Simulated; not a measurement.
## Angle-resolved view of the (100) face of WSi2 (18-atom slab)

Aim: the bands that angle-resolved photoemission would see on the (100) face of WSi2 (18-atom slab), and the vacuum level. Spin–orbit coupling is left out of the bands unless a step names it.

Calculated with an electronic-structure code; DFT, PBE, plane-wave PAW, default files, scalar-relativistic.

## (1) The starting structure

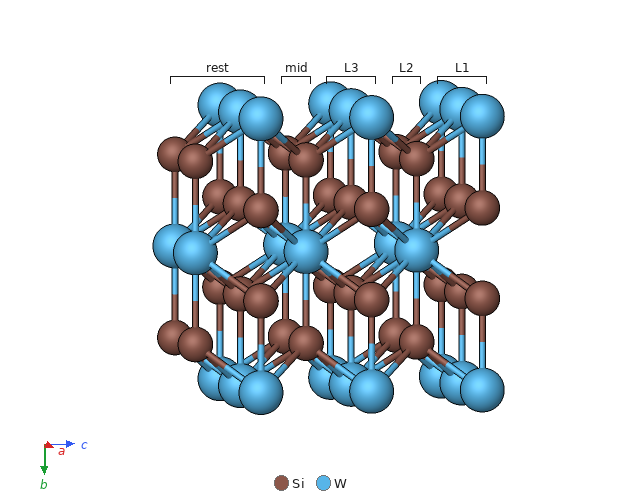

The cell as given, from the side, with the c axis across the page (silicon brown, tungsten blue). 2×1×1 cells are drawn. Some periodic images of atoms are drawn too.

The cell holds 18 atoms: 12 Si and 6 W. Cell: a = 3.214 Å, b = 7.830 Å, c = 24.035 Å, α = 90.0°, β = 90.0°, γ = 90.0°. It derives from Si2W. How the cell was made: stoichiometric; both faces alike. Regions: L1, 3 atoms (2 Si and 1 W); L2, 3 atoms (2 Si and 1 W); L3, 3 atoms (1 W and 2 Si); mid, 3 atoms (2 Si and 1 W); rest, 6 atoms (2 W and 4 Si). Vacuum lies along c.

## (2) Relaxing the atoms

Levels and vacuum steps follow bond lengths, so the atoms are relaxed first. 6 atoms are held to stand for the bulk.

input.yaml

```yaml
crystal:
  lattice:
    - [3.2138, 0.0, 0.0]
    - [0.0, 7.8299, 0.0]
    - [0.0, 0.0, 24.0345]
  atoms:
    - { symbol: Si, position: [1.0, 0.6653, 0.667145146] }
    - { symbol: Si, position: [1.0, 0.3347, 0.667145146] }
    - { symbol: W, position: [1.0, 1.0, 0.667145146] }
    - { symbol: Si, position: [0.5, 0.8347, 0.600287087] }
    - { symbol: Si, position: [0.5, 0.1653, 0.600287087] }
    - { symbol: W, position: [0.5, 0.5, 0.600287087] }
    - { symbol: Si, position: [1.0, 0.6653, 0.533429029] }
    - { symbol: Si, position: [1.0, 0.3347, 0.533429029] }
    - { symbol: W, position: [1.0, 1.0, 0.533429029] }
    - { symbol: Si, position: [0.5, 0.8347, 0.466570971] }
    - { symbol: Si, position: [0.5, 0.1653, 0.466570971] }
    - { symbol: W, position: [0.5, 0.5, 0.466570971] }
    - { symbol: W, position: [1.0, 1.0, 0.399712913] }
    - { symbol: Si, position: [1.0, 0.6653, 0.399712913] }
    - { symbol: Si, position: [1.0, 0.3347, 0.399712913] }
    - { symbol: Si, position: [0.5, 0.8347, 0.332854854] }
    - { symbol: Si, position: [0.5, 0.1653, 0.332854854] }
    - { symbol: W, position: [0.5, 0.5, 0.332854854] }
kpoints:
  mp_grid: { grid: [10, 4, 1] }
scf:
  occupations: { method: fermi_dirac, width: 0.05 }
  n_extra_bands: 14
hamiltonian:
  xc: pbe
  pseudopotentials: { kind: paw }
output:
  forces: true
  write_potential: true
  volumetric_format: []
relax:
  f_tol: 0.03
  max_steps: 45
  constraints: [{ sites: [6, 7, 8, 9, 10, 11] }]
```

Run with:

```sh
dft run input.yaml --threads 4 --pin off --max-ram 14336MiB --backend cpu --events-out ev --progress --plain --runs-dir out
```

Numbers of over 12 decimals in the logs are rounded to 6 here.

Log:

```text
scf.n_extra_bands = 14 over 66 filled bands (N_el = 132.0): the run solves 80 bands
Engine: dft, x86_64-unknown-linux-gnu
Pseudopotentials: kind: paw
Pseudopotential: Si, paw, valence charge 4, recommended cutoff 420 eV (normal), Si.paw
Pseudopotential: W, paw, valence charge 14, recommended cutoff 420 eV (normal), W.paw
Functional definition: PBE
  parameter kappa = 0.804
  parameter beta = 0.066725
  exchange = pbe_x(kappa = kappa, mu = beta*pi^2/3)
  correlation = pbe_c(beta = beta)
Crystal: 18 atoms, lattice volume = 604.798 Å³
Basis set: ecut = 420 eV, 11853 PW (Γ), exchange–correlation on 48×108×324 points (8 copies of the dense FFT grid, shifted against one another)
Bands: 80, of which v1, the nominal top of the filled ones, is band 66 counted from 1 (65 counted from 0)
Symmetry: 8 space group operations
Space group: Pmmn (ITA 59), of the structure as read, at distance tolerance 8.5e-5 Å
k-points: 18 of 40
Non-local potential: Si, projectors of the file, l = 0: 2, l = 1: 2, l = 2: 2
Non-local potential: W, projectors of the file, l = 0: 3, l = 1: 2, l = 2: 2, l = 3: 1
PAW form: soft (Blöchl's): semilocal exchange-correlation on the pseudo side does not see the compensation charge
PAW one-centre angular grid: Si, 110 points (default); XC on 64 Gauss nodes
PAW one-centre angular grid: W, 590 points (default); XC on 64 Gauss nodes
Initial density: superposition of atomic densities (neutral atoms: chi_scale 0, normalization atom), corrected by the library's trained network
Initial wavefunctions: pseudopotential atomic-orbital guess
Functional: x = pbe(κ = 0.804, μ = 0.219515), c = pbe(β = 0.066725)
SCF iter   1: F=—  HF=-69936.012086 eV  |F-HF|=—  |Δ(HF+E_count)|=         —  Δρ=4.72e-3  dr2=4.10e-1  ethr=1.77e-3  ⟨swp⟩=10.3  Hψ=8108  notcnv=0  defer=22
preconditioner: auto → LDOS  [metal: Δε(μ)=0.026 eV  Ē_g=6.267 eV  σ=0.050 eV  W_gap=0.13  n_scr=86 (ndim 8)  ℏωp=13.8 eV  f_vac=0.501  D(μ)=8.82/eV (n_scr^D=36)  β→1.0]
SCF iter   2: F=—  HF=-69935.991635 eV  |F-HF|=—  |Δ(HF+E_count)|=   2.05e-2  Δρ=2.81e-3  dr2=1.38e-1  ethr=3.10e-4  ⟨swp⟩=3.7  Hψ=2703  notcnv=0  defer=64
SCF iter   3: F=—  HF=-69935.972643 eV  |F-HF|=—  |Δ(HF+E_count)|=   1.90e-2  Δρ=8.76e-4  dr2=1.63e-2  ethr=1.05e-4  ⟨swp⟩=3.3  Hψ=3019  notcnv=0  defer=64
SCF iter   4: F=—  HF=-69935.970826 eV  |F-HF|=—  |Δ(HF+E_count)|=   1.82e-3  Δρ=2.59e-4  dr2=1.34e-3  ethr=1.24e-5  ⟨swp⟩=2.5  Hψ=2381  notcnv=0  defer=64
SCF iter   5: F=—  HF=-69935.971012 eV  |F-HF|=—  |Δ(HF+E_count)|=   1.86e-4  Δρ=1.16e-4  dr2=1.48e-4  ethr=1.02e-6  ⟨swp⟩=2.3  Hψ=2241  notcnv=0  defer=64
SCF iter   6: F=—  HF=-69935.971133 eV  |F-HF|=—  |Δ(HF+E_count)|=   1.21e-4  Δρ=4.27e-5  dr2=2.35e-5  ethr=1.12e-7  ⟨swp⟩=3.2  Hψ=2851  notcnv=0  defer=64
SCF iter   7: F=-69935.971157 eV  HF=-69935.971153 eV  |F-HF|=4.18e-6  |Δ(HF+E_count)|=   2.01e-5  Δρ=1.64e-5  dr2=1.72e-6  ethr=1.70e-8  ⟨swp⟩=15.2  Hψ=16305  notcnv=0
SCF 1 converged in 7 iterations: F = -69935.971157 eV  dr2 = 1.72e-6
  greatest PAW one-centre occupation: 1.000 electrons in one spin orbital (limit 2), on the W atom at site 17 (counted from 0), in its partial waves of l = 0
relax step   1: F+E_penalty+E_count = -69935.97115723 eV  Δ(F+E_penalty+E_count) = +0.000e0 eV  max|allowed force component| = 1.661e0 eV/Å  Δτ_max = 0.0000 Å  (7 SCF iters, dr2 threshold 2.25e-5 eV, accepted)
Initial density: handed on by an earlier stage of this run
Initial wavefunctions: those handed on with the density
iter 1 solved again at ethr=8.76e-4 eV; its pass at ethr=3.10e-3 eV (dr2=1.16e0 eV) is discarded
SCF iter   1: F=—  HF=-69936.440091 eV  |F-HF|=—  |Δ(HF+E_count)|=         —  Δρ=8.26e-3  dr2=1.21e0  ethr=8.76e-4  ⟨swp⟩=2.0  Hψ=5808  notcnv=0  defer=61
preconditioner: auto → LDOS  [metal: Δε(μ)=0.037 eV  Ē_g=6.374 eV  σ=0.050 eV  W_gap=0.18  n_scr=86 (ndim 8)  ℏωp=13.8 eV  f_vac=0.507  D(μ)=11.65/eV (n_scr^D=54)  β→1.0]
SCF iter   2: F=—  HF=-69936.318376 eV  |F-HF|=—  |Δ(HF+E_count)|=   1.22e-1  Δρ=4.55e-3  dr2=3.72e-1  ethr=8.76e-4  ⟨swp⟩=3.9  Hψ=3019  notcnv=0  defer=61
SCF iter   3: F=—  HF=-69936.270835 eV  |F-HF|=—  |Δ(HF+E_count)|=   4.75e-2  Δρ=1.20e-3  dr2=2.17e-2  ethr=2.82e-4  ⟨swp⟩=3.1  Hψ=2794  notcnv=0  defer=68
SCF iter   4: F=—  HF=-69936.268011 eV  |F-HF|=—  |Δ(HF+E_count)|=   2.82e-3  Δρ=4.15e-4  dr2=1.12e-3  ethr=1.64e-5  ⟨swp⟩=3.3  Hψ=3101  notcnv=0  defer=68
SCF iter   5: F=—  HF=-69936.268793 eV  |F-HF|=—  |Δ(HF+E_count)|=   7.82e-4  Δρ=2.14e-4  dr2=3.16e-4  ethr=8.49e-7  ⟨swp⟩=2.2  Hψ=2400  notcnv=0  defer=68
SCF iter   6: F=—  HF=-69936.269044 eV  |F-HF|=—  |Δ(HF+E_count)|=   2.51e-4  Δρ=9.88e-5  dr2=6.13e-5  ethr=2.39e-7  ⟨swp⟩=2.4  Hψ=2380  notcnv=0  defer=68
SCF iter   7: F=-69936.269120 eV  HF=-69936.269123 eV  |F-HF|=2.88e-6  |Δ(HF+E_count)|=   7.97e-5  Δρ=3.67e-5  dr2=1.64e-5  ethr=4.65e-8  ⟨swp⟩=15.8  Hψ=16617  notcnv=0
SCF 2 converged in 7 iterations: F = -69936.269120 eV  dr2 = 1.64e-5
  greatest PAW one-centre occupation: 1.000 electrons in one spin orbital (limit 2), on the W atom at site 11 (counted from 0), in its partial waves of l = 0
relax step   2: F+E_penalty+E_count = -69936.26912045 eV  Δ(F+E_penalty+E_count) = -2.980e-1 eV  max|allowed force component| = 1.043e0 eV/Å  Δτ_max = 0.1961 Å  (7 SCF iters, dr2 threshold 1.00e-4 eV, accepted)
SCF iter   1: F=—  HF=-69936.399912 eV  |F-HF|=—  |Δ(HF+E_count)|=         —  Δρ=3.69e-3  dr2=2.74e-1  ethr=1.84e-3  ⟨swp⟩=4.2  Hψ=2861  notcnv=0  defer=68
preconditioner: auto → LDOS  [metal: Δε(μ)=0.023 eV  Ē_g=6.286 eV  σ=0.050 eV  W_gap=0.11  n_scr=86 (ndim 8)  ℏωp=13.8 eV  f_vac=0.501  D(μ)=10.25/eV (n_scr^D=44)  β→1.0]
SCF iter   2: F=—  HF=-69936.388477 eV  |F-HF|=—  |Δ(HF+E_count)|=   1.14e-2  Δρ=2.17e-3  dr2=9.90e-2  ethr=2.07e-4  ⟨swp⟩=3.2  Hψ=3244  notcnv=0  defer=66
SCF iter   3: F=—  HF=-69936.368977 eV  |F-HF|=—  |Δ(HF+E_count)|=   1.95e-2  Δρ=7.35e-4  dr2=1.35e-2  ethr=7.50e-5  ⟨swp⟩=2.3  Hψ=2487  notcnv=0  defer=66
SCF iter   4: F=—  HF=-69936.367699 eV  |F-HF|=—  |Δ(HF+E_count)|=   1.28e-3  Δρ=2.44e-4  dr2=1.60e-3  ethr=1.02e-5  ⟨swp⟩=2.2  Hψ=2192  notcnv=0  defer=66
SCF iter   5: F=—  HF=-69936.367678 eV  |F-HF|=—  |Δ(HF+E_count)|=   2.09e-5  Δρ=9.93e-5  dr2=9.52e-5  ethr=1.21e-6  ⟨swp⟩=2.0  Hψ=2026  notcnv=0  defer=66
SCF iter   6: F=-69936.367733 eV  HF=-69936.367711 eV  |F-HF|=2.16e-5  |Δ(HF+E_count)|=   3.35e-5  Δρ=4.80e-5  dr2=9.25e-6  ethr=5.15e-8  ⟨swp⟩=15.6  Hψ=17116  notcnv=0
SCF 3 converged in 6 iterations: F = -69936.367733 eV  dr2 = 9.25e-6
relax step   3: F+E_penalty+E_count = -69936.36773293 eV  Δ(F+E_penalty+E_count) = -9.861e-2 eV  max|allowed force component| = 1.631e-1 eV/Å  Δτ_max = 0.0814 Å  (6 SCF iters, dr2 threshold 6.79e-5 eV, accepted)
[...]
relax step   4: F+E_penalty+E_count = -69936.37360988 eV  Δ(F+E_penalty+E_count) = -5.877e-3 eV  max|allowed force component| = 5.761e-2 eV/Å  Δτ_max = 0.0095 Å  (5 SCF iters, dr2 threshold 1.66e-6 eV, accepted)
SCF iter   1: F=—  HF=-69936.375945 eV  |F-HF|=—  |Δ(HF+E_count)|=         —  Δρ=6.53e-4  dr2=1.21e-2  ethr=2.38e-5  ⟨swp⟩=2.3  Hψ=2757  notcnv=0  defer=66
preconditioner: auto → LDOS  [metal: Δε(μ)=0.052 eV  Ē_g=6.314 eV  σ=0.050 eV  W_gap=0.25  n_scr=86 (ndim 8)  ℏωp=13.8 eV  f_vac=0.503  D(μ)=10.84/eV (n_scr^D=52)  β→1.0]
SCF iter   2: F=—  HF=-69936.375085 eV  |F-HF|=—  |Δ(HF+E_count)|=   8.60e-4  Δρ=4.05e-4  dr2=3.12e-3  ethr=9.14e-6  ⟨swp⟩=2.3  Hψ=2371  notcnv=0  defer=66
SCF iter   3: F=—  HF=-69936.374725 eV  |F-HF|=—  |Δ(HF+E_count)|=   3.60e-4  Δρ=8.16e-5  dr2=1.72e-4  ethr=2.36e-6  ⟨swp⟩=2.6  Hψ=2410  notcnv=0  defer=66
SCF iter   4: F=—  HF=-69936.374720 eV  |F-HF|=—  |Δ(HF+E_count)|=   4.85e-6  Δρ=2.45e-5  dr2=1.07e-5  ethr=1.30e-7  ⟨swp⟩=2.1  Hψ=1994  notcnv=0  defer=66
SCF iter   5: F=—  HF=-69936.375089 eV  |F-HF|=—  |Δ(HF+E_count)|=   3.68e-4  Δρ=1.02e-5  dr2=4.54e-7  ethr=8.11e-9  ⟨swp⟩=2.4  Hψ=2355  notcnv=0  defer=66
SCF iter   6: F=—  HF=-69936.375090 eV  |F-HF|=—  |Δ(HF+E_count)|=   1.29e-6  Δρ=4.56e-6  dr2=1.13e-7  ethr=7.58e-11  ⟨swp⟩=13.5  Hψ=13333  notcnv=0
SCF iter   7: F=-69936.375091 eV  HF=-69936.375090 eV  |F-HF|=7.36e-8  |Δ(HF+E_count)|=   2.76e-7  Δρ=1.81e-6  dr2=1.90e-8  ethr=7.58e-11  ⟨swp⟩=12.3  Hψ=11903  notcnv=0
SCF 5 converged in 7 iterations: F = -69936.375091 eV  dr2 = 1.90e-8
relax step   5: F+E_penalty+E_count = -69936.37509053 eV  Δ(F+E_penalty+E_count) = -1.481e-3 eV  max|allowed force component| = 1.429e-2 eV/Å  Δτ_max = 0.0111 Å  (7 SCF iters, accepted)
NSCF: frozen V_eff on 18 k-points
the band table was solved once a step of the walk had ended and its energy, with any forces and stress, was formed, with the checks that follow a solve (8635 applications of the Hamiltonian). They found nothing against the state; the energy, forces and stress were not computed again (output.eigenvalues in the input reference)
WARN: The output density's exchange-correlation potential varies sharply where the density is thin. Do not read a vacuum level from v_tot or v_xc, or from such a field of the output density. On a cell that repeats whose density bears no net charge and no dipole along the vacuum's axis use v_es (v_loc + v_h of the components); under efield.dipole_correction with no amplitude use v_es + v_field, which holds any externa [...]
SCF converged after 7 iterations
Free energy (F): -69936.375091 eV
Harris-Foulkes:  -69936.375090 eV  (|F-HF|=7.36e-8)
Internal energy: -69936.290319 eV  (E = F + TS)
E sigma→0 (E₀):  -69936.332705 eV
Entropy (-TS):   -0.084772 eV (-4.710 meV/atom)
Fermi energy:    3.665339 eV
--- Per-component energies (eV) ---
  E_band       = -2127.355740
  E_kinetic    = 3217.767404
  E_local      = -97265.674601  (includes V_loc(G=0)·N_el)
  E_nonlocal   = 309.132304
  E_hartree    = 47201.764431
  E_xc         = -2276.360266
  E_vxc        = -2010.695414  (∫ρ·V_xc dr)
  E_paw        = -57528.298909  (= ΣΔE_a)
  E_vpaw       = -781.409858  (= ΣTr[D̂ρ^β])
  E_aug_tail   = -0.000332  (compensation charges beyond the density's cutoff)
  E_ewald      = 36405.379650
  E_smearing   = -0.084772  (= −TS)
  E_closure    = -0.000000  (closes the sum)
  Σ components = -69936.375091   (vs F -69936.375091, Δ=0.00e0)
--- Forces (eV/Å), atoms counted from 1 ---
  atom   1  Si     0.00000000    -0.01428948    -0.01273789
  atom   2  Si    -0.00000000     0.01428948    -0.01273789
  atom   3  W      0.00000000     0.00000000    -0.00072391
  atom   4  Si     0.00000000    -0.00275943     0.00453833
  atom   5  Si     0.00000000     0.00275943     0.00453833
  atom   6  W      0.00000000     0.00000000     0.01241525
  atom   7  Si     0.00000000     0.23897567     0.14513779
  atom   8  Si     0.00000000    -0.23897567     0.14513779
  atom   9  W     -0.00000000     0.00000000    -0.13695311
  atom  10  Si     0.00000000    -0.23897567    -0.14513779
  atom  11  Si     0.00000000     0.23897567    -0.14513779
  atom  12  W      0.00000000     0.00000000     0.13695311
  atom  13  W      0.00000000     0.00000000    -0.01241525
  atom  14  Si     0.00000000     0.00275943    -0.00453833
  atom  15  Si     0.00000000    -0.00275943    -0.00453833
  atom  16  Si    -0.00000000     0.01428948     0.01273789
  atom  17  Si     0.00000000    -0.01428948     0.01273789
  atom  18  W      0.00000000     0.00000000     0.00072391
  max |Σ_I F_I| component: 3.12e-17 eV/Å
--- Band table (eV; the first three rows and the last of 18) ---
  k-point 0: bands = [... 62 lower, 3.2307, 3.7124, 3.9253, 4.0122, 4.0139, 4.1215, 4.6083, 4.6552, ... 10 higher]
  k-point 1: bands = [... 62 lower, 3.3374, 3.3425, 3.7506, 3.9311, 4.3706, 4.5447, 4.6214, 4.6985, ... 10 higher]
  k-point 2: bands = [... 62 lower, 3.3479, 3.3479, 3.7310, 3.7310, 4.5639, 4.5639, 4.7226, 4.7226, ... 10 higher]
  k-point 17: bands = [... 62 lower, 3.1794, 3.1794, 3.9264, 3.9264, 3.9950, 3.9950, 4.1776, 4.1776, ... 10 higher]
--- Relaxed structure (5 steps of the walk, 5 accepted, 0 SCFs on fresh bases) ---
  F+E_penalty+E_count = -69936.37509053 eV   max|allowed force component| = 1.429e-2 eV/Å
  atoms:
    - { symbol: Si, position: [1.0, 0.673292, 0.667550] }
    - { symbol: Si, position: [1.0, 0.326708, 0.667550] }
    - { symbol: W, position: [1.0, 1.0, 0.662283] }
    - { symbol: Si, position: [0.5, 0.830893, 0.602462] }
    - { symbol: Si, position: [0.5, 0.169107, 0.602462] }
    - { symbol: W, position: [0.5, 0.5, 0.599855] }
    - { symbol: Si, position: [1.0, 0.6653, 0.533429029] }
    - { symbol: Si, position: [1.0, 0.3347, 0.533429029] }
    - { symbol: W, position: [1.0, 1.0, 0.533429029] }
    - { symbol: Si, position: [0.5, 0.8347, 0.466571] }
    - { symbol: Si, position: [0.5, 0.1653, 0.466571] }
    - { symbol: W, position: [0.5, 0.5, 0.466571] }
    - { symbol: W, position: [1.0, 1.0, 0.400145] }
    - { symbol: Si, position: [1.0, 0.669107, 0.397538] }
    - { symbol: Si, position: [1.0, 0.330893, 0.397538] }
    - { symbol: Si, position: [0.5, 0.826708, 0.332450] }
    - { symbol: Si, position: [0.5, 0.173292, 0.332450] }
    - { symbol: W, position: [0.5, 0.5, 0.337717] }
```

Run time: 2.9 min. Hardware: 4 threads of AMD EPYC (Zen 3), shared host; peak memory 1.7 GiB.

Step by step:

| step | energy less that of the first step (eV) | largest force component (eV/Å) |
| --- | --- | --- |
| 1 | 0.0000 | 1.6609 |
| 2 | -0.2980 | 1.0426 |
| 3 | -0.3966 | 0.1631 |
| 4 | -0.4025 | 0.0576 |
| 5 | -0.4039 | 0.0143 |

The run keeps the 8 symmetry operations that it works with, so distortions that break them were not tested.

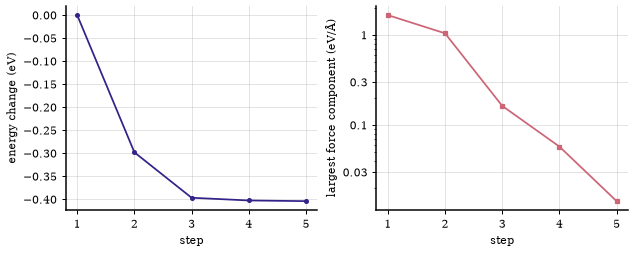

Energy and largest force along the relaxation.

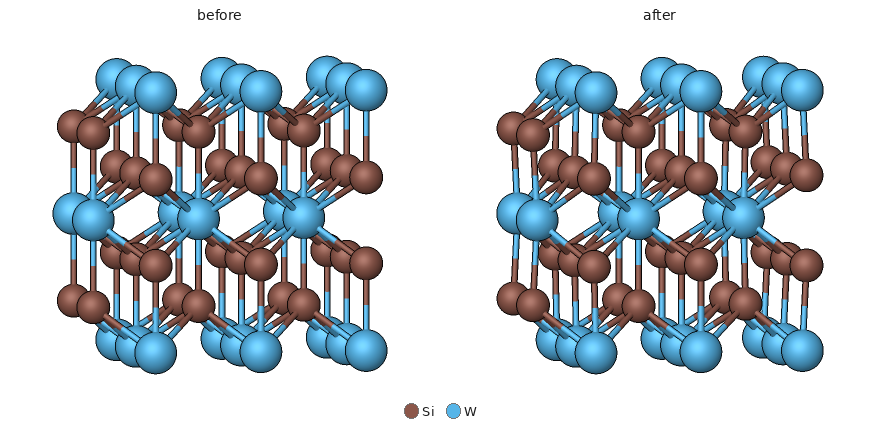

Before and after, at one scale.

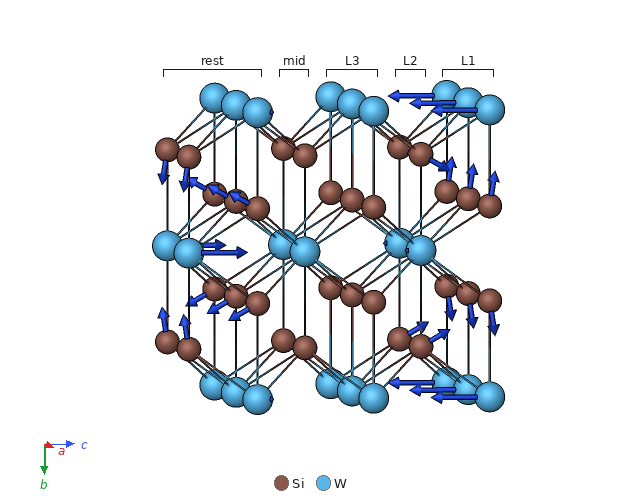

Displacements in the relaxation, exaggerated; the longest in the cell stands for 0.12 Å. 2×1×1 cells are drawn. Some periodic images of atoms are drawn too.

The atoms that moved most (Å):

| atom | dx | dy | dz | length |
| --- | --- | --- | --- | --- |
| W3 | 0.000 | 0.000 | -0.117 | 0.117 |
| W18 | 0.000 | 0.000 | 0.117 | 0.117 |
| Si2 | 0.000 | -0.063 | 0.010 | 0.063 |
| Si17 | 0.000 | 0.063 | -0.010 | 0.063 |
| Si1 | 0.000 | 0.063 | 0.010 | 0.063 |
| Si16 | 0.000 | -0.063 | -0.010 | 0.063 |
| Si15 | 0.000 | -0.030 | -0.052 | 0.060 |
| Si14 | 0.000 | 0.030 | -0.052 | 0.060 |

Numbers from this step:

```
free energy               : -69936.3751 eV
energy at zero smearing   : -69936.3327 eV
smearing term TS          : 0.08477 eV
Fermi energy              : 3.665 eV
symmetry operations       : 8
work function, upper face : 4.913 eV
work function, lower face : 4.913 eV
```

The relaxation ends 22 meV an atom lower, with a largest force component of 0.014 eV/Å on the free atoms.

(Continued in part 2 of 3.)

[Logs are printed without paths, hosts, clocks, repeated set-up lines and the standing remarks that a program may print on its own settings, such as how far it seeks lower states.]

[Hosts, paths, dates, database ids (printed as entryN), source tags and the programs' standing remarks are cut or masked in the printed files.]

[Maps of the electrostatic potential energy from the program leave out the sawtooth potential of an applied field or a dipole correction, so their vacuum need not be flat; work functions include it.]
